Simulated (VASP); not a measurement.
## TlReCl3: a set of VASP runs

How do the results for TlReCl3 move with the method? The steps: relaxation of the start cell, second relaxation, reference run, full relaxation (PW91, through ASE) and self-consistent run (BLYP, cell expanded, through ASE). The cell is invented: it takes the structure of a Materials Project entry for CsPdCl3 (space group 221 there), with some of its atoms replaced by other elements, volume scaled by an estimate. It may not be a known or stable phase. Left out of this account: 1 further run (core levels: it ended without a result to show).

Program: VASP 6.6.1. Level of theory: PBE, no spin polarisation; plane waves and PAW (Tl_d, Re, Cl), in the first sound run; inputs show where later runs differ. Results are calculated unless marked as measured.

**1. The starting structure**

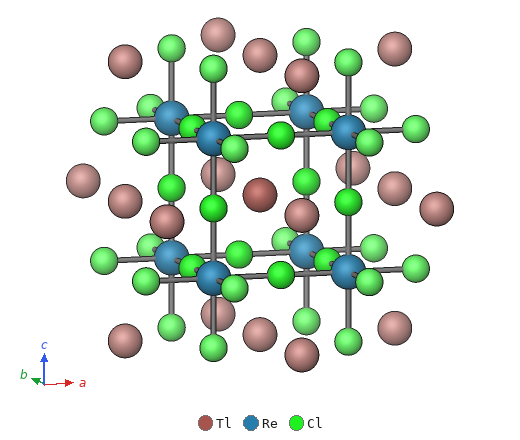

The starting structure, seen slightly off an axis (thallium brown, rhenium blue, chlorine green). Some periodic images of atoms are drawn too.

**2. Relaxation of the start cell**

The start need not lie at this functional's minimum. ISIF = 3 frees volume, shape and positions, and EDIFFG sets the threshold on forces and stress at which the search stops. PBE, the usual starting point, adds the gradient of the density.

File INCAR:

```
SYSTEM = TlReCl3
PREC = Accurate
ENCUT = 400
EDIFF = 1E-06
NELM = 100
ISMEAR = -1
SIGMA = 0.05
LREAL = .FALSE.
ALGO = Normal
GGA = PE
LORBIT = 11
LWAVE = .FALSE.
LCHARG = .FALSE.
KPAR = 2
IBRION = 2
NSW = 60
ISIF = 3
EDIFFG = -0.01
```

File POSCAR:

```
TlReCl3
1.0
    4.8465260000      0.0000000000      0.0000000000
    0.0000000000      4.8465260000      0.0000000000
    0.0000000000      0.0000000000      4.8465260000
Tl Re Cl
1 1 3
Direct
    0.5000000000      0.5000000000      0.5000000000
    0.0000000000      0.0000000000      0.0000000000
    0.0000000000      0.0000000000      0.5000000000
    0.5000000000      0.0000000000      0.0000000000
    0.0000000000      0.5000000000      0.0000000000
```

File KPOINTS:

```
Automatic mesh
0
Gamma
5 5 5
0 0 0
```

Potentials, in the order of the species: Tl_d, Re and Cl (PBE family, release 64).

Command:

```
mpirun -np 2 vasp_std
```

Output:

```text
[banner, memory and clock lines left out]
running    2 mpi-ranks, on    1 nodes
 distrk:  each k-point on    1 cores,    2 groups
 distr:  one band on    1 cores,    1 groups

 POSCAR found type information on POSCAR TlReCl
 POSCAR found :  3 types and       5 ions
 LDA part: xc-table for (Slater+PW92), standard interpolation
 POSCAR, INCAR and KPOINTS ok, starting setup
 FFT: planning ... GRIDC
 FFT: planning ... GRID_SOFT
 FFT: planning ... GRID
 WAVECAR not read
 entering main loop
       N       E                     dE             d eps       ncg     rms          rms(c)
DAV:   1     0.216969106762E+03    0.21697E+03   -0.17630E+04   728   0.135E+03
DAV:   2    -0.613227820472E+01   -0.22310E+03   -0.22035E+03   824   0.321E+02
DAV:   3    -0.206248932758E+02   -0.14493E+02   -0.14445E+02   728   0.791E+01
DAV:   4    -0.210901006671E+02   -0.46521E+00   -0.46190E+00   616   0.116E+01
DAV:   5    -0.211200657544E+02   -0.29965E-01   -0.29941E-01   808   0.377E+00    0.229E+01
DAV:   6    -0.204947571402E+02    0.62531E+00   -0.27173E+00   800   0.209E+01    0.110E+01
DAV:   7    -0.204432801740E+02    0.51477E-01   -0.32162E-01   768   0.538E+00    0.492E+00
DAV:   8    -0.204400121170E+02    0.32681E-02   -0.44279E-02   672   0.161E+00    0.632E-01
DAV:   9    -0.204402945266E+02   -0.28241E-03   -0.73816E-03   736   0.101E+00    0.275E-01
DAV:  10    -0.204405250911E+02   -0.23056E-03   -0.76968E-04   680   0.179E-01    0.128E-01
DAV:  11    -0.204406336067E+02   -0.10852E-03   -0.29636E-04   648   0.119E-01    0.227E-02
DAV:  12    -0.204406325665E+02    0.10402E-05   -0.35450E-05   640   0.500E-02    0.997E-03
DAV:  13    -0.204406331927E+02   -0.62619E-06   -0.28303E-06   472   0.109E-02
   1 F= -.20440633E+02 E0= -.20404278E+02  d E =-.204406E+02
 curvature:   0.00 expect dE= 0.000E+00 dE for cont linesearch  0.000E+00
 trial: gam= 0.00000 g(F)=  0.000E+00 g(S)=  0.711E-01 ort = 0.000E+00 (trialstep = 0.100E+01)
 search vector abs. value=  0.711E-01
 bond charge predicted
       N       E                     dE             d eps       ncg     rms          rms(c)
DAV:   1    -0.210282337052E+02   -0.58760E+00   -0.14862E+01   704   0.701E+01    0.607E+00
DAV:   2    -0.205485734512E+02    0.47966E+00   -0.10010E+00   656   0.758E+00    0.221E+00
DAV:   3    -0.204674892173E+02    0.81084E-01   -0.36320E-01   744   0.508E+00    0.105E+00
DAV:   4    -0.204675136416E+02   -0.24424E-04   -0.61538E-03   640   0.629E-01    0.431E-01
DAV:   5    -0.204669815585E+02    0.53208E-03   -0.28672E-03   704   0.420E-01    0.639E-02
DAV:   6    -0.204669928663E+02   -0.11308E-04   -0.80242E-05   648   0.757E-02    0.254E-02
DAV:   7    -0.204669933528E+02   -0.48652E-06   -0.18676E-05   768   0.535E-02    0.663E-03
DAV:   8    -0.204669943097E+02   -0.95693E-06   -0.12382E-06   384   0.160E-02
   2 F= -.20466994E+02 E0= -.20426289E+02  d E =-.263611E-01
 trial-energy change:   -0.026361  1 .order   -0.027576   -0.071134    0.015982
 step:   0.8033(harm=  0.8165)  dis= 0.00000  next Energy=   -20.468575 (dE=-0.279E-01)
 bond charge predicted
       N       E                     dE             d eps       ncg     rms          rms(c)
DAV:   1    -0.204905191539E+02   -0.23526E-01   -0.59318E-01   720   0.148E+01    0.121E+00
DAV:   2    -0.204714598329E+02    0.19059E-01   -0.40496E-02   656   0.154E+00    0.413E-01
DAV:   3    -0.204684902756E+02    0.29696E-02   -0.13462E-02   760   0.975E-01    0.195E-01
DAV:   4    -0.204685160857E+02   -0.25810E-04   -0.22787E-04   680   0.140E-01    0.737E-02
DAV:   5    -0.204685176033E+02   -0.15176E-05   -0.85283E-05   672   0.617E-02    0.152E-02
DAV:   6    -0.204685207266E+02   -0.31233E-05   -0.31194E-06   584   0.174E-02    0.717E-03
DAV:   7    -0.204685211043E+02   -0.37771E-06   -0.28813E-07   344   0.858E-03
   3 F= -.20468521E+02 E0= -.20428600E+02  d E =-.278879E-01
 curvature:  -0.41 expect dE=-0.205E-06 dE for cont linesearch -0.205E-06
 trial: gam=-0.00266 g(F)=  0.106E-64 g(S)=  0.506E-06 ort = 0.190E-03 (trialstep = 0.961E+00)
 search vector abs. value=  0.104E-09
 reached required accuracy - stopping structural energy minimisation
```

It took 25 s on 2 MPI ranks of AMD EPYC 7R43, shared host; peak memory 0.32 GiB.

The logs omit lines about the potential files and the build; timing stands in the text.

Parts of OUTCAR (step 2):

```text
ion  position               nearest neighbor table
   1  0.500  0.500  0.500-
   2  0.000  0.000  0.000-   3 2.42   4 2.42   5 2.42   3 2.42   5 2.42   4 2.42
   3  0.000  0.000  0.500-   2 2.42   2 2.42
   4  0.500  0.000  0.000-   2 2.42   2 2.42
   5  0.000  0.500  0.000-   2 2.42   2 2.42

  LATTYP: Found a simple cubic cell.
 ALAT       =     4.8465260000

 Subroutine GETGRP returns: Found 48 space group operations
 (whereof 48 operations were pure point group operations)

The static configuration has the point symmetry O_h .

 Found     10 irreducible k-points:

   k-points           NKPTS =     10   k-points in BZ     NKDIM =     10   number of bands    NBANDS=     24

   dimension x,y,z NGX =    32 NGY =   32 NGZ =   32
   dimension x,y,z NGXF=    64 NGYF=   64 NGZF=   64

   ENCUT  =  400.0 eV  29.40 Ry    5.42 a.u.   7.90  7.90  7.90*2*pi/ulx,y,z

   NELECT =      41.0000    total number of electrons

 k-points in reciprocal lattice and weights: Automatic mesh
   0.00000000  0.00000000  0.00000000       0.008
   0.20000000  0.00000000  0.00000000       0.048
   0.40000000  0.00000000  0.00000000       0.048
   0.20000000  0.20000000  0.00000000       0.096
   0.40000000  0.20000000  0.00000000       0.192
   0.40000000  0.40000000  0.00000000       0.096
   0.20000000  0.20000000  0.20000000       0.064
   0.40000000  0.20000000  0.20000000       0.192
   0.40000000  0.40000000  0.20000000       0.192
   0.40000000  0.40000000  0.40000000       0.064

 average (electrostatic) potential at core
       1 -85.1613       2 -42.2341       3 -92.1705       4 -92.1705       5 -92.1705

 E-fermi :   5.0807

 k-point     1 :       0.0000    0.0000    0.0000
  band No.  band energies     occupation
    ...
     19       3.4836      2.00000
     20       3.4836      2.00000
     21       3.4836      2.00000
     22       4.8248      1.98807
     23       4.8248      1.98807
     24       6.5834      0.00000

 k-point     2 :       0.2000    0.0000    0.0000
  band No.  band energies     occupation
    ...
     18       0.9523      2.00000
     19       3.4916      2.00000
     20       4.0462      2.00000
     21       4.0462      2.00000
     22       4.8263      1.98771
     23       5.4024      0.00320
     24       7.5150      0.00000

 k-point     3 :       0.4000    0.0000    0.0000
  band No.  band energies     occupation
    ...
     18       1.5603      2.00000
     19       3.5046      2.00000
     20       4.8286      1.98715
     21       4.8758      1.96732
     22       4.8758      1.96732
     23       5.6312      0.00003
     24       6.3393      0.00000

  Total        0.0041798      0.0041798      0.0041798      0.0000000     -0.0000000      0.0000000
  in kB        0.0567336      0.0567336      0.0567336      0.0000000     -0.0000000      0.0000000
  external PRESSURE =       0.0567336 kB  Pullay stress =       0.0000000 kB

  energy-cutoff  :      400.00
  volume of cell :      118.04
      direct lattice vectors                 reciprocal lattice vectors
     4.905414387  0.000000000  0.000000000     0.203856376 -0.000000000  0.000000000
     0.000000000  4.905414387  0.000000000    -0.000000000  0.203856376  0.000000000
    -0.000000000 -0.000000000  4.905414387    -0.000000000 -0.000000000  0.203856376

 POSITION                                       TOTAL-FORCE (eV/Angst)
 -----------------------------------------------------------------------------------
      2.45271      2.45271      2.45271         0.000000     -0.000000      0.000000
      0.00000      0.00000      0.00000        -0.000000      0.000000      0.000000
     -0.00000     -0.00000      2.45271        -0.000000      0.000000      0.000000
      2.45271      0.00000      0.00000        -0.000000      0.000000      0.000000
      0.00000      2.45271      0.00000        -0.000000      0.000000      0.000000
 -----------------------------------------------------------------------------------
    total drift:                                0.000000      0.000000     -0.000000

  FREE ENERGIE OF THE ION-ELECTRON SYSTEM (eV)
  ---------------------------------------------------
  free  energy   TOTEN  =       -20.4685211043 eV

  energy  without entropy=      -20.3886780126  energy(sigma->0) =      -20.42859956

 reached required accuracy - stopping structural energy minimisation

 total charge
# of ion       s       p       d       tot
------------------------------------------
    1        1.322   0.086   9.670  11.078
    2        0.357   0.346   4.929   5.631
    3        1.593   3.504   0.000   5.097
    4        1.593   3.504   0.000   5.097
    5        1.593   3.504   0.000   5.097
--------------------------------------------------
tot          6.457  10.943  14.599  31.999

[... 3 further parts left out ...]
```

CONTCAR:

```
TlReCl3
   1.00000000000000
     4.9054143872459166    0.0000000000000000    0.0000000000000000
     0.0000000000000000    4.9054143872459166    0.0000000000000000
    -0.0000000000000000   -0.0000000000000000    4.9054143872459166
  Tl              Re              Cl
     1     1     3
Direct
     0.5000000000000000    0.5000000000000000    0.5000000000000000
     0.0000000000000000    0.0000000000000000    0.0000000000000000
     0.0000000000000000    0.0000000000000000    0.5000000000000000
     0.5000000000000000    0.0000000000000000    0.0000000000000000
     0.0000000000000000    0.5000000000000000    0.0000000000000000
```

This run has no spin polarisation, although Re can carry a moment. Its electron count is odd, so without a moment it is a metal by construction. The k-mesh is coarse for a metal. LASPH is off, so gradient terms of the non-spherical density inside the spheres are left out; for open d or f shells this can shift gaps and moments. The data set Re keeps the semicore shell frozen, which is cheaper and a little less accurate. The run keeps the 48 symmetry operations of its start, so it cannot find a distortion of lower symmetry.

The steps of the relaxation:

```tsv
step	energy less that of the first step (eV)	largest force (eV/Å)	pressure (GPa)	volume (Å³)
1	0.0000	0.0000	2.21	113.84
2	-0.0264	0.0000	-0.47	119.08
3	-0.0279	0.0000	0.01	118.04
```

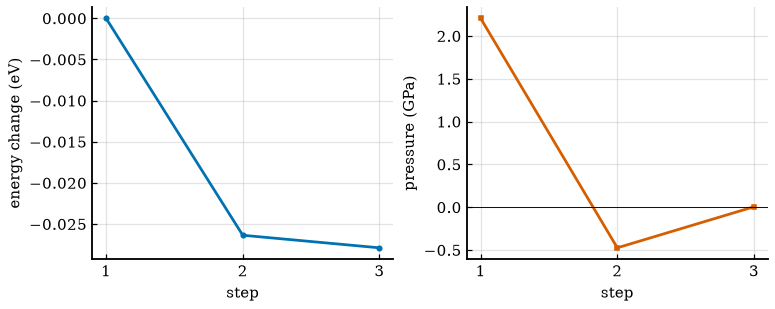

Energy and pressure along the relaxation.

```tsv
conventional cell, symmetrised	before	after	change
a (Å)	4.847	4.905	+1.2 %
b (Å)	4.847	4.905	+1.2 %
c (Å)	4.847	4.905	+1.2 %
volume (Å³/atom)	22.77	23.61	+3.7 %
```

Final coordinates:

```xyz
5
Lattice="4.9054 0.0000 0.0000 0.0000 4.9054 0.0000 0.0000 0.0000 4.9054" Properties=species:S:1:pos:R:3 pbc="T T T"
Tl    2.4527    2.4527    2.4527
Re    0.0000    0.0000    0.0000
Cl    0.0000    0.0000    2.4527
Cl    2.4527    0.0000    0.0000
Cl    0.0000    2.4527    0.0000
```

This step gave:

| Item | Value |
| --- | --- |
| electrons | 41 |
| bands | 24 |
| irreducible k-points | 10 |
| symmetry operations | 48 |
| free energy (TOTEN) | -20.47 eV |
| energy at zero smearing | -20.43 eV |
| Fermi energy | 5.081 eV |
| pressure | 0.005673 GPa |
| metallic | yes |
| SCF cycles over all ionic steps | 28 |

It ends with forces that vanish by symmetry and a pressure of 0.01 GPa.

**3. Second relaxation**

A relaxation keeps the plane waves of the cell it began with, so it is repeated from the new cell, on a basis made for it.

INCAR is that of step 2.

POSCAR: that of step 2 with these lines changed.

```diff
@@ -2,5 +2,5 @@
 1.0
-    4.8465260000      0.0000000000      0.0000000000
-    0.0000000000      4.8465260000      0.0000000000
-    0.0000000000      0.0000000000      4.8465260000
+    4.9054143872      0.0000000000      0.0000000000
+    0.0000000000      4.9054143872      0.0000000000
+    0.0000000000      0.0000000000      4.9054143872
 Tl Re Cl
```

KPOINTS is that of step 2.

Command:

```
mpirun -np 2 vasp_std
```

Output:

```text
[... set-up lines as in an earlier step ...]
 entering main loop
       N       E                     dE             d eps       ncg     rms          rms(c)
DAV:   1     0.203210425532E+03    0.20321E+03   -0.17439E+04   736   0.134E+03
DAV:   2    -0.740753918350E+01   -0.21062E+03   -0.20842E+03   832   0.308E+02
DAV:   3    -0.206567276322E+02   -0.13249E+02   -0.13203E+02   728   0.750E+01
DAV:   4    -0.211160117293E+02   -0.45928E+00   -0.45661E+00   600   0.113E+01
DAV:   5    -0.211907675914E+02   -0.74756E-01   -0.73940E-01   856   0.513E+00    0.209E+01
DAV:   6    -0.205291737225E+02    0.66159E+00   -0.30235E+00   800   0.214E+01    0.101E+01
DAV:   7    -0.204760443533E+02    0.53129E-01   -0.30818E-01   760   0.540E+00    0.474E+00
DAV:   8    -0.204705759454E+02    0.54684E-02   -0.48064E-02   736   0.157E+00    0.649E-01
DAV:   9    -0.204710596111E+02   -0.48367E-03   -0.63826E-03   680   0.960E-01    0.285E-01
DAV:  10    -0.204713673387E+02   -0.30773E-03   -0.82963E-04   768   0.202E-01    0.126E-01
DAV:  11    -0.204714734816E+02   -0.10614E-03   -0.31086E-04   648   0.129E-01    0.253E-02
DAV:  12    -0.204714771983E+02   -0.37167E-05   -0.37696E-05   696   0.558E-02    0.106E-02
DAV:  13    -0.204714772849E+02   -0.86613E-07   -0.17729E-06   440   0.127E-02
   1 F= -.20471477E+02 E0= -.20431553E+02  d E =-.204715E+02
 curvature:   0.00 expect dE= 0.000E+00 dE for cont linesearch  0.000E+00
 trial: gam= 0.00000 g(F)=  0.000E+00 g(S)=  0.108E-04 ort = 0.000E+00 (trialstep = 0.100E+01)
 search vector abs. value=  0.108E-04
 reached required accuracy - stopping structural energy minimisation
```

Wall time 12 s (2 MPI ranks); peak memory 0.3 GiB; 23 s of CPU time.

OUTCAR, selected parts (step 3):

```text
  LATTYP: Found a simple cubic cell.
 ALAT       =     4.9054143872

The static configuration has the point symmetry O_h .

 Found     10 irreducible k-points:

   ENCUT  =  400.0 eV  29.40 Ry    5.42 a.u.   8.00  8.00  8.00*2*pi/ulx,y,z

   NELECT =      41.0000    total number of electrons

 E-fermi :   5.0804

 k-point     1 :       0.0000    0.0000    0.0000
  band No.  band energies     occupation
    ...
     19       3.4835      2.00000
     20       3.4835      2.00000
     21       3.4835      2.00000
     22       4.8247      1.98804
     23       4.8247      1.98804
     24       6.5833      0.00000

 k-point     2 :       0.2000    0.0000    0.0000
  band No.  band energies     occupation
    ...
     18       0.9521      2.00000
     19       3.4914      2.00000
     20       4.0459      2.00000
     21       4.0459      2.00000
     22       4.8262      1.98770
     23       5.4022      0.00320
     24       7.5151      0.00000

  Total        0.0193438      0.0193438      0.0193438      0.0000000      0.0000000     -0.0000000
  in kB        0.2625573      0.2625573      0.2625573      0.0000000      0.0000000     -0.0000000
  external PRESSURE =       0.2625573 kB  Pullay stress =       0.0000000 kB

  energy-cutoff  :      400.00
  volume of cell :      118.04
      direct lattice vectors                 reciprocal lattice vectors
     4.905414387  0.000000000  0.000000000     0.203856376  0.000000000  0.000000000
     0.000000000  4.905414387  0.000000000     0.000000000  0.203856376  0.000000000
     0.000000000  0.000000000  4.905414387     0.000000000  0.000000000  0.203856376

 POSITION                                       TOTAL-FORCE (eV/Angst)
 -----------------------------------------------------------------------------------
      2.45271      2.45271      2.45271         0.000000      0.000000      0.000000
      0.00000      0.00000      0.00000         0.000000      0.000000      0.000000
      0.00000      0.00000      2.45271         0.000000      0.000000      0.000000
      2.45271      0.00000      0.00000         0.000000      0.000000      0.000000
      0.00000      2.45271      0.00000         0.000000      0.000000      0.000000
 -----------------------------------------------------------------------------------
    total drift:                                0.000000      0.000000     -0.000000

  FREE ENERGIE OF THE ION-ELECTRON SYSTEM (eV)
  ---------------------------------------------------
  free  energy   TOTEN  =       -20.4714772849 eV

  energy  without entropy=      -20.3916279530  energy(sigma->0) =      -20.43155262

 total charge
# of ion       s       p       d       tot
------------------------------------------
    1        1.322   0.086   9.670  11.078
    2        0.357   0.346   4.928   5.631
    3        1.593   3.504   0.000   5.097
    4        1.593   3.504   0.000   5.097
    5        1.593   3.504   0.000   5.097
--------------------------------------------------
tot          6.457  10.944  14.599  32.001

[... 5 parts as in an earlier step ...]

[... 6 further parts left out ...]
```

CONTCAR:

```
TlReCl3
   1.00000000000000
     4.9054143871999996    0.0000000000000000    0.0000000000000000
     0.0000000000000000    4.9054143871999996    0.0000000000000000
     0.0000000000000000    0.0000000000000000    4.9054143871999996
  Tl              Re              Cl
     1     1     3
Direct
     0.5000000000000000    0.5000000000000000    0.5000000000000000
     0.0000000000000000    0.0000000000000000    0.0000000000000000
     0.0000000000000000    0.0000000000000000    0.5000000000000000
     0.5000000000000000    0.0000000000000000    0.0000000000000000
     0.0000000000000000    0.5000000000000000    0.0000000000000000
```

Little changed from the start: no atom moved by 0.005 Å and no cell edge by 0.1 %.

Numbers from this step:

```
Fermi energy                    : 5.080 eV
pressure                        : 0.02626 GPa
SCF cycles over all ionic steps : 13
```

It ends with forces that vanish by symmetry and a pressure of 0.03 GPa. The volume moved by under 0.01 %: the run met its threshold at the first step.

**4. Reference run**

A single point gives energy, forces and stress at these settings.

INCAR: that of step 3 with these lines changed.

```diff
@@ -14,5 +14,2 @@
 KPAR = 2
-IBRION = 2
-NSW = 60
-ISIF = 3
-EDIFFG = -0.01
+ISIF = 2
```

POSCAR is that of step 3.

KPOINTS is that of step 3.

Command:

```
mpirun -np 2 vasp_std
```

Output:

```text
[... set-up lines as in an earlier step ...]
 entering main loop
       N       E                     dE             d eps       ncg     rms          rms(c)
[... 13 cycles as in an earlier step ...]
   1 F= -.20471477E+02 E0= -.20431553E+02  d E =-.798493E-01
```

The job ended after 12 s (2 MPI ranks; peak memory 0.31 GiB; 22 s of CPU time).

From OUTCAR (step 4):

```text
The static configuration has the point symmetry O_h .

 Found     10 irreducible k-points:

   NELECT =      41.0000    total number of electrons

 E-fermi :   5.0804

[... 20 parts as in an earlier step ...]
```

Numbers from this step:

| Property | Result |
| --- | --- |
| SCF cycles | 13 |

The pressure is 0.03 GPa and the largest force 0.000 eV/Å.

[end of part 1 of 2]

[Lines on the potential files, build, host, timing and source positions are cut from VASP's logs without a mark.]

[Logs are printed without paths, hosts, clocks, repeated set-up lines and the standing remarks that a program may print on its own settings, such as how far it seeks lower states.]

[Hosts, paths, dates, database ids (printed as entryN), source tags and the programs' standing remarks are cut or masked in the printed files.]

[A measured line is paired with the nearest computed mode of its activity, which favours agreement.]

[In band tables of VASP the shares of atoms and orbitals are scaled to a sum of 1 inside the atoms' spheres.]
